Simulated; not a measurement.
**Run report: HgPd, band-structure calculation**

HgPd (2 atoms in the cell), computed with DFT PBE, spin-orbit coupling, plane waves, PAW.

The structure was made by a generator, so it may or may not be a known phase. Figures and captions count atoms from 1; the log counts them from 0 in places.

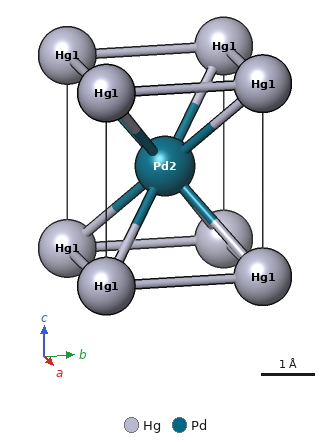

The structure (ball-and-stick view of the cell of the calculation, seen slightly off an axis; atoms are numbered from 1 in the order of the input). An atom can appear more than once, as a periodic image. Near neighbours in the periodic cell (some may lie outside the picture): Hg has 4 Hg at 3.08 Å and 8 Pd at 2.89 Å; Pd has 8 Hg at 2.89 Å and 4 Pd at 3.08 Å.

## Input
```yaml
crystal:
  lattice:
    - [3.0786900371, 0.0, 0.0]
    - [0.0, 3.0786900371, 0.0]
    - [0.0, 0.0, 3.7982398737]
  atoms:
    - { symbol: Hg, position: [0.0, 0.0, 0.0] }
    - { symbol: Pd, position: [0.5, 0.5, 0.5] }
basis:
  ecutwfc: 420
kpoints:
  mp_grid: { grid: [18, 18, 14] }
  band_path:
    path:
      - [[0.0, 0.0, 0.0], [0.0, 0.5, 0.0], [0.5, 0.5, 0.0], [0.0, 0.0, 0.0], [0.0, 0.0, 0.5], [0.0, 0.5, 0.5], [0.5, 0.5, 0.5], [0.0, 0.0, 0.5]]
      - [[0.0, 0.5, 0.0], [0.0, 0.5, 0.5]]
      - [[0.5, 0.5, 0.0], [0.5, 0.5, 0.5]]
    npoints: 10
hamiltonian:
  xc: pbe
scf:
  occupations: { method: gaussian, width: 0.1 }
output:
  forces: true
  stress: true
  eigenvalues: true
  populations: true
  dos: { projected: true, de: 0.02 }
  bader: false
  write_density: true
  write_potential: true
  elf: true
  volumetric_format: npy
magnetization:
  noncollinear: true
  spin_orbit: true
```

Run on 1 thread of Arm Neoverse N1, 54 GiB of memory available, shared host.

Launched with:
```bash
dft run input.yaml --threads 1 --pin off --max-ram 2560MiB --backend cpu --events-out ev --progress --plain --runs-dir out
```

## What the program printed
```
Engine: dft, aarch64-unknown-linux-gnu
Pseudopotentials: kind: paw_fr
Pseudopotential: Hg, paw_fr, valence charge 20, recommended cutoff 420 eV (normal), Hg.paw#standard-fr
Pseudopotential: Pd, paw_fr, valence charge 18, recommended cutoff 420 eV (normal), Pd.paw#standard-fr
Functional definition: PBE
  parameter kappa = 0.804
  parameter beta = 0.06672455060314922
  exchange = pbe_x(kappa = kappa, mu = beta*pi^2/3)
  correlation = pbe_c(beta = beta)
non-collinear run that drives no moment, with spin-orbit: no starting moment large enough to seed its density (crystal.atoms[].spin), no starting occupations that ask for one, no magnetisation constraint and no magnetic field, so the semilocal B_xc is pinned to zero
Crystal: 2 atoms, lattice volume = 36.001 Å³
Basis set: ecut = 420 eV, 709 PW (Γ), exchange–correlation on 48×48×54 points (8 copies of the dense FFT grid, shifted against one another)
Bands: 46, of which v1, the nominal top of the filled ones, is band 38 counted from 1 (37 counted from 0)
Symmetry: 16 space group operations + 16 with time reversal
Magnetic group: BNS 123.340 (UNI 1000), of the structure as read, at distance tolerance 3.3e-5 Å
k-points: 440 of 4536
Projection manifold: j_resolved (fully-relativistic pseudo-atomic orbitals)
Non-local potential: Hg, projectors of the file, l = 0: 3, l = 1: 4, l = 2: 4, l = 3: 2
Non-local potential: Pd, projectors of the file, l = 0: 2, l = 1: 4, l = 2: 4, l = 3: 2
PAW form: soft (Blöchl's): semilocal exchange-correlation on the pseudo side does not see the compensation charge
PAW one-centre angular grid: Hg, 590 points (default); XC on 64 Gauss nodes
PAW one-centre angular grid: Pd, 590 points (default); XC on 64 Gauss nodes
Initial density: superposition of atomic densities (chi_scale 0.1, normalization cell, long waves kept (reshape's long-wave potential 0.00 eV rms))
Initial wavefunctions: pseudopotential atomic-orbital guess
Functional: x = pbe(κ = 0.804, μ = 0.2195149727645171), c = pbe(β = 0.06672455060314922)
SCF iter   1: F=—  HF=-20831.295679 eV  |F-HF|=—  |Δ(HF+E_count)|=         —  Δρ=1.47e-1  dr2=1.07e1  dr2_m=0.00e0 (ungated)  ethr=3.10e-3  |M|=0.00e0 ∫|m|=0.00e0 μB  |m|>n=0.0e0 m-floor=0.0e0 τ_xc=0.0e0  β_m=0.30  ⟨swp⟩=7.9  Hψ=48018  notcnv=0  defer=156
preconditioner: auto → Kerker (q_TF=auto, 2.753 Å⁻¹)  [metal: Δε(μ)=0.004 eV  Ē_g=10.696 eV  σ=0.100 eV  W_gap=0.02  n_scr=14 (ndim 8)  ℏωp=29.0 eV  f_vac=0.000  D(μ)=0.86/eV (n_scr^D=6)]
spin=Noncollinear: Kerker preconditioning applied to the charge; magnetization (m_x, m_y, m_z) channels mix plain (no charge-response kernel on spin).
SCF iter   2: F=—  HF=-20829.700033 eV  |F-HF|=—  |Δ(HF+E_count)|=    1.60e0  Δρ=5.92e-2  dr2=1.76e0  dr2_m=0.00e0 (ungated)  ethr=3.10e-3  |M|=0.00e0 ∫|m|=0.00e0 μB  |m|>n=0.0e0 m-floor=0.0e0 τ_xc=0.0e0  β_m=0.39  ⟨swp⟩=2.3  Hψ=19182  notcnv=0  defer=1250
SCF iter   3: F=—  HF=-20829.397077 eV  |F-HF|=—  |Δ(HF+E_count)|=   3.03e-1  Δρ=2.15e-2  dr2=1.07e-1  dr2_m=0.00e0 (ungated)  ethr=3.10e-3  |M|=0.00e0 ∫|m|=0.00e0 μB  |m|>n=0.0e0 m-floor=0.0e0 τ_xc=0.0e0  β_m=0.70  ⟨swp⟩=2.0  Hψ=14768  notcnv=0  defer=1252
SCF iter   4: F=—  HF=-20829.393745 eV  |F-HF|=—  |Δ(HF+E_count)|=   3.33e-3  Δρ=3.60e-3  dr2=3.94e-3  dr2_m=0.00e0 (ungated)  ethr=2.82e-4  |M|=0.00e0 ∫|m|=0.00e0 μB  |m|>n=0.0e0 m-floor=0.0e0 τ_xc=0.0e0  β_m=0.81  ⟨swp⟩=2.0  Hψ=17403  notcnv=0  defer=1250
SCF iter   5: F=—  HF=-20829.394038 eV  |F-HF|=—  |Δ(HF+E_count)|=   2.92e-4  Δρ=1.24e-3  dr2=4.35e-4  dr2_m=0.00e0 (ungated)  ethr=1.04e-5  |M|=0.00e0 ∫|m|=0.00e0 μB  |m|>n=0.0e0 m-floor=0.0e0 τ_xc=0.0e0  β_m=0.90  ⟨swp⟩=2.0  Hψ=12982  notcnv=0  defer=1250
SCF iter   6: F=—  HF=-20829.394189 eV  |F-HF|=—  |Δ(HF+E_count)|=   1.51e-4  Δρ=3.79e-4  dr2=5.58e-5  dr2_m=0.00e0 (ungated)  ethr=1.15e-6  |M|=0.00e0 ∫|m|=0.00e0 μB  |m|>n=0.0e0 m-floor=0.0e0 τ_xc=0.0e0  β_m=0.95  ⟨swp⟩=2.4  Hψ=14395  notcnv=0  defer=1250
SCF iter   7: F=—  HF=-20829.394194 eV  |F-HF|=—  |Δ(HF+E_count)|=   5.60e-6  Δρ=7.70e-5  dr2=2.79e-6  dr2_m=0.00e0 (ungated)  ethr=1.47e-7  |M|=0.00e0 ∫|m|=0.00e0 μB  |m|>n=0.0e0 m-floor=0.0e0 τ_xc=0.0e0  β_m=0.98  ⟨swp⟩=2.0  Hψ=11935  notcnv=0  defer=1250
SCF iter   8: F=—  HF=-20829.394194 eV  |F-HF|=—  |Δ(HF+E_count)|=   3.23e-8  Δρ=2.79e-5  dr2=3.62e-7  dr2_m=0.00e0 (ungated)  ethr=7.33e-9  |M|=0.00e0 ∫|m|=0.00e0 μB  |m|>n=0.0e0 m-floor=0.0e0 τ_xc=0.0e0  β_m=0.99  ⟨swp⟩=2.4  Hψ=16702  notcnv=0  defer=1250
SCF iter   9: F=-20829.394194 eV  HF=-20829.394194 eV  |F-HF|=4.33e-9  |Δ(HF+E_count)|=   4.49e-8  Δρ=5.61e-6  dr2=1.26e-8  dr2_m=0.00e0 (ungated)  ethr=2.63e-10  |M|=0.00e0 ∫|m|=0.00e0 μB  |m|>n=0.0e0 m-floor=0.0e0 τ_xc=0.0e0  ⟨swp⟩=13.2  Hψ=61789  notcnv=0
SCF 1 converged in 9 iterations: F = -20829.394194 eV  dr2 = 1.26e-8
  greatest PAW one-centre occupation: 1.000 electrons in one spin orbital (limit 2), on the Hg atom at site 0 (counted from 0), in its partial waves of l = 0
```

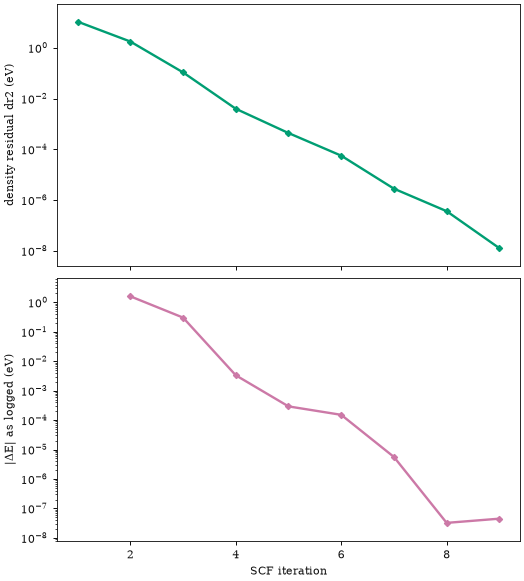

Convergence of the self-consistent field: density residual dr2 and size of the energy change against the SCF iteration. The residual falls at every step.

```
NSCF: frozen V_eff on 93 k-points
SCF converged after 9 iterations
Magnetization: |M| = 0.0000 μB,  M = (+0.0000, +0.0000, +0.0000) μB
Absolute magnetization: 0.0000 μB (∫|m|)
  site 0: m = (+0.0000, +0.0000, +0.0000) μB, |m| = 0.0000 μB  (R = 1.19 Å)
  site 1: m = (+0.0000, +0.0000, +0.0000) μB, |m| = 0.0000 μB  (R = 1.19 Å)
Free energy (F): -20829.394194 eV
Harris-Foulkes:  -20829.394194 eV  (|F-HF|=4.33e-9)
Internal energy: -20829.390947 eV  (E = F + TS)
E sigma→0 (E₀):  -20829.392571 eV
Entropy (-TS):   -0.003247 eV (-1.623 meV/atom)
Fermi energy:    18.269332 eV
--- Per-component energies (eV) ---
  E_band       = -497.205962
  E_kinetic    = 1117.952104
  E_local      = -4085.802658  (includes V_loc(G=0)·N_el)
  E_nonlocal   = 273.681748
  E_hartree    = 1717.174216
  E_xc         = -389.680092
  E_vxc        = -474.788680  (∫ρ·V_xc dr)
  E_paw        = -13725.874199  (= ΣΔE_a)
  E_vpaw       = -762.596839  (= ΣTr[D̂ρ^β])
  E_aug_tail   = 0.001130  (compensation charges beyond the density's cutoff)
  E_ewald      = -5736.843197
  E_smearing   = -0.003247  (= −TS)
  E_closure    = 0.000000  (closes the sum)
  Σ components = -20829.394194   (vs F -20829.394194, Δ=0.00e0)
--- Forces (eV/Å), atoms counted from 1 ---
  atom   1  Hg    -0.00000000     0.00000000     0.00000000
  atom   2  Pd    -0.00000000     0.00000000     0.00000000
  max |Σ_I F_I| component: 1.01e-28 eV/Å
--- Stress (GPa, compression-positive) ---
       -0.866117       0.000000       0.000000
        0.000000      -0.866117       0.000000
        0.000000       0.000000      -1.003415
  P = ⅓ Tr σ = -0.9119 GPa (-9.119 kbar)
--- Band table (eV; the first three rows and the last of 440) ---
  k-point 0: bands = ["-96.5546", "-96.5546", "-65.7951", "-65.7951", "-58.6267", "-58.6267", "-40.3473", "-40.3473", "-40.3456", "-40.3456", "-34.6291", "-34.6291", "-30.1822", "-30.1822", "-30.1360", "-30.1360", "9.0653", "9.0653", "9.6436", "9.6436", "9.8833", "9.8833", "11.5542", "11.5542", "11.6939", "11.6939", "12.4113", "12.4113", "15.1185", "15.1185", "15.6785", "15.6785", "16.6804", "16.6804", "16.7881", "16.7881", "17.1133", "17.1133", "20.6544", "20.6544", "25.7480", "25.7480", "26.0249", "26.0249", "26.7816", "26.7816"]
  k-point 1: bands = ["-96.5546", "-96.5546", "-65.7951", "-65.7951", "-58.6267", "-58.6267", "-40.3473", "-40.3473", "-40.3457", "-40.3457", "-34.6291", "-34.6291", "-30.1824", "-30.1824", "-30.1361", "-30.1361", "9.1125", "9.1125", "9.6497", "9.6497", "9.9124", "9.9124", "11.5670", "11.5670", "11.7008", "11.7008", "12.4166", "12.4166", "15.0998", "15.0998", "15.6557", "15.6557", "16.6373", "16.6373", "16.7641", "16.7641", "17.0893", "17.0893", "20.2479", "20.2479", "25.7521", "25.7521", "26.6629", "26.6629", "26.9121", "26.9121"]
  k-point 2: bands = ["-96.5546", "-96.5546", "-65.7951", "-65.7951", "-58.6267", "-58.6267", "-40.3472", "-40.3472", "-40.3458", "-40.3458", "-34.6293", "-34.6293", "-30.1831", "-30.1831", "-30.1361", "-30.1361", "9.2417", "9.2417", "9.6668", "9.6668", "10.0068", "10.0068", "11.6062", "11.6062", "11.7203", "11.7203", "12.4314", "12.4314", "15.0470", "15.0470", "15.5797", "15.5797", "16.5180", "16.5180", "16.6893", "16.6893", "17.0322", "17.0322", "19.3302", "19.3302", "26.0668", "26.0668", "27.2924", "27.2924", "27.9684", "27.9684"]
  k-point 439: bands = ["-96.5529", "-96.5529", "-65.7875", "-65.7875", "-58.6346", "-58.6346", "-40.3920", "-40.3920", "-40.3566", "-40.3566", "-34.6571", "-34.6571", "-30.2001", "-30.2001", "-30.1996", "-30.1996", "9.8369", "9.8369", "10.0246", "10.0246", "11.2381", "11.2381", "12.3634", "12.3634", "12.8539", "12.8539", "14.2154", "14.2154", "14.4428", "14.4428", "14.5472", "14.5472", "16.6742", "16.6742", "17.4706", "17.4706", "19.6884", "19.6884", "22.7937", "22.7937", "23.9028", "23.9028", "24.4348", "24.4348", "24.5708", "24.5708"]
--- Löwdin populations: 2 sites ---
  site symbol       q [e]
     0     Hg     19.5349
     1     Pd     17.5939
  spilling = 0.022928 (of n_electrons = 38.000000)
```

## File populations.tsv
```
# site	symbol	l	j	q
# orbitals = lowdin
# n_electrons = 38.000000
# spilling = 0.022928
0	Hg	0_5S	0.5	1.997511
0	Hg	0_6S	0.5	1.576902
0	Hg	1_5P	0.5	1.999763
0	Hg	1_5P	1.5	3.999523
0	Hg	2_5D	1.5	3.990545
0	Hg	2_5D	2.5	5.970607
1	Pd	0_4S	0.5	1.999073
1	Pd	1_4P	0.5	1.999749
1	Pd	1_4P	1.5	3.999386
1	Pd	2_4D	1.5	3.884960
1	Pd	2_4D	2.5	5.710736
```

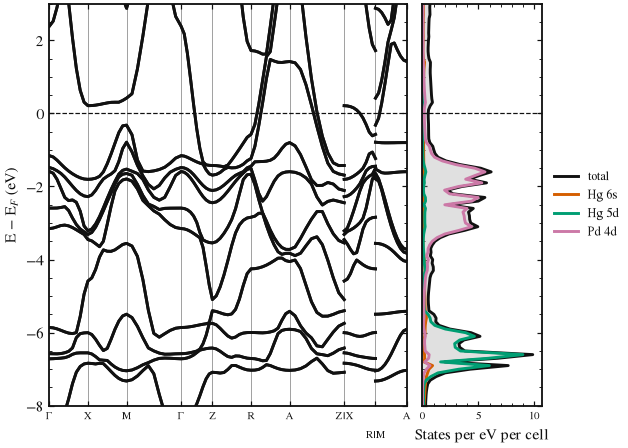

Band structure along Γ–X–M–Γ–Z–R–A–Z|X–R|M–A and density of states (projected on Löwdin-orthogonalised atomic shells), with energies from the Fermi level. Bands cross the Fermi level: a metal at this level of theory.

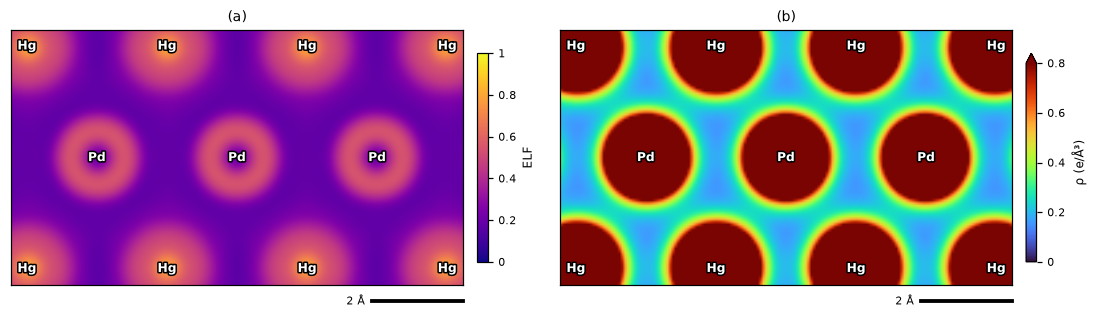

(a) electron localisation function; (b) valence electron density on the (101) plane of the conventional cell. Atoms in the plane: Hg and Pd. Hg–Pd (2.89 Å): ρ at the midpoint is about 0.25 e/Å³; the ELF is about 0.20 at the midpoint (no shared electron pair). Pd–Pd (3.08 Å): the density is about 0.18 e/Å³ at the midpoint; the ELF is about 0.20 at the midpoint (no shared electron pair). Hg–Hg (3.08 Å): the density is about 0.2 e/Å³ at the midpoint; the ELF is about 0.15 at the midpoint (no localised pair between them). Away from the nuclei the density in this plane falls to 0.16 e/Å³ at its lowest. The strong features right at Hg and Pd lie inside the PAW spheres (semicore, d or f shells) and say nothing about bonding. In a PAW calculation such maps are meaningful between the atoms, not at the nuclei.

## Summary

- outcome: converged
- space group (tolerance 0.01 Å): P4/mmm (123)
- electrons treated: 38
- free energy: −20829.3942 eV
- Fermi energy: 18.269 eV
- gap on the k-point mesh: none (metallic)
- net moment of the cell: 0.00 μB
- integrated absolute moment: 0.00 μB
- pressure: −0.91 GPa
- largest force (length of the vector): under 0.001 eV/Å
- wall time: 5.5 min
- peak memory: 1.1 GiB
